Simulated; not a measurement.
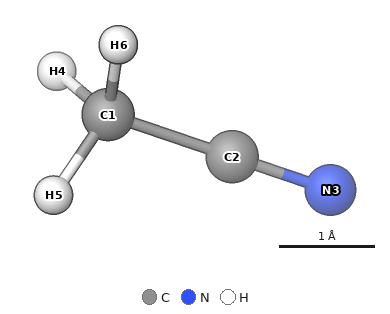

Figure 1. The input geometry (ball-and-stick view, seen at a tilt; atoms are numbered from 1 in the order of the input). Bond lengths as drawn: C–C 1.45 Å, C–H 1.09 Å and C–N 1.15 Å.

**Single-point calculation of C₂H₃N**

C₂H₃N, computed with RHF-CCSD(T), frozen core/def2-TZVPPD.

The geometry comes from this level: PBE0-D4/def2-TZVP.

The input
```yaml
crystal:
  periodic: [false, false, false]
  atoms:
    - {symbol: C, position_ang: [-0.333839, -0.253811, 2.228866]}
    - {symbol: C, position_ang: [-0.104843, -0.049434, 0.813552]}
    - {symbol: N, position_ang: [0.076295, 0.112927, -0.308490]}
    - {symbol: H, position_ang: [-1.100526, -1.015537, 2.376919]}
    - {symbol: H, position_ang: [0.587524, -0.580131, 2.713166]}
    - {symbol: H, position_ang: [-0.665961, 0.676729, 2.691213]}
basis:
  gaussian: {orbitals: "def2-TZVPPD.json"}
correlation: {method: ccsd_t}
```

Machine: 4 threads of AMD EPYC, 31 GiB of memory available, shared host.

Launch command:
```bash
dft run in.yaml --threads 4 --pin off --events-out ev --progress --plain --max-ram 9574MiB
```

Output
```
Functional definition: HF
  name "HF"
  cite "Fock, Z. Phys. 61, 126 (1930) doi:10.1007/BF01340294"
  parent pbe
  exchange = exact_x
  correlation = 0
956 factors; integrals over basis functions are off by at most 9.9e-4 eV
mean field evaluation 1: about -3588.6351 eV, gradient 3.2e1 eV
mean field evaluation 2: about -3588.6373 eV, gradient 3.2e1 eV
mean field evaluation 4: about -3591.2551 eV, gradient 4.4e0 eV
mean field evaluation 8: about -3591.3270 eV, gradient 2.8e-4 eV
mean field evaluation 16: about -3591.3246 eV, gradient 2.8e-1 eV
mean field -3591.32703671 eV, -131.9788343102 hartree, gradient 9.5e-7 eV, S^2 0.000000; 0 other end points of the search recorded, 0 dependent functions left out
3 core orbitals not correlated: weight in the atoms' cores, before any rotation towards them, 1.000 or more for the frozen orbitals, at most 0.000 for the correlated occupied ones
reference -3591.32703671 eV, -131.9788343102 hartree; 8, 8 occupied and 151, 151 virtual orbitals, 956 factors
second order -13.99471624 eV of doubles, -0.00000000 eV of singles
cycle   1  -13.88886393 eV  change    1.1e-1 eV  update   9.1e-2
cycle   2  -14.30512557 eV  change   -4.2e-1 eV  update   2.8e-2
cycle   3  -14.39406117 eV  change   -8.9e-2 eV  update   1.2e-2
cycle   4  -14.39219073 eV  change    1.9e-3 eV  update   3.1e-3
cycle   5  -14.39471041 eV  change   -2.5e-3 eV  update   1.3e-3
cycle   6  -14.39503495 eV  change   -3.2e-4 eV  update   2.8e-4
cycle   7  -14.39506568 eV  change   -3.1e-5 eV  update   8.1e-5
cycle   8  -14.39511127 eV  change   -4.6e-5 eV  update   2.3e-5
cycle   9  -14.39512256 eV  change   -1.1e-5 eV  update   7.8e-6
```

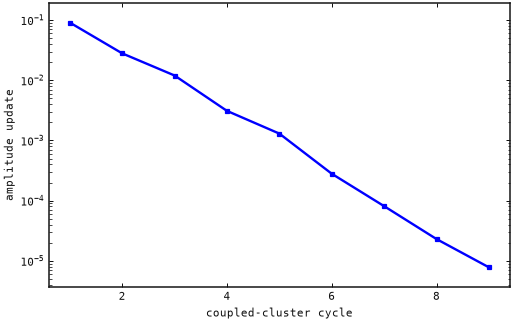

Figure 2. Convergence of the coupled-cluster equations: amplitude update against the coupled-cluster cycle. The residual falls at every step.

```
perturbative correction -0.67659422 eV, -0.0248643790 hartree
Total energy: -3606.39875349 eV, -132.5327096860 hartree
```

Summary

```json
{"quantity": "outcome", "value": "converged"}
{"quantity": "total energy", "value": "−3606.3988 eV"}
{"quantity": "mean-field energy", "value": "−3591.3270 eV"}
{"quantity": "CCSD correlation", "value": "−14.3951 eV"}
{"quantity": "(T) correction", "value": "−0.6766 eV"}
{"quantity": "T1 diagnostic", "value": "0.012"}
{"quantity": "SCF solution under orbital rotations", "value": "stable"}
{"quantity": "wall time", "value": "3 s (CPU time 11 s)"}
{"quantity": "peak memory", "value": "1.3 GiB"}
```
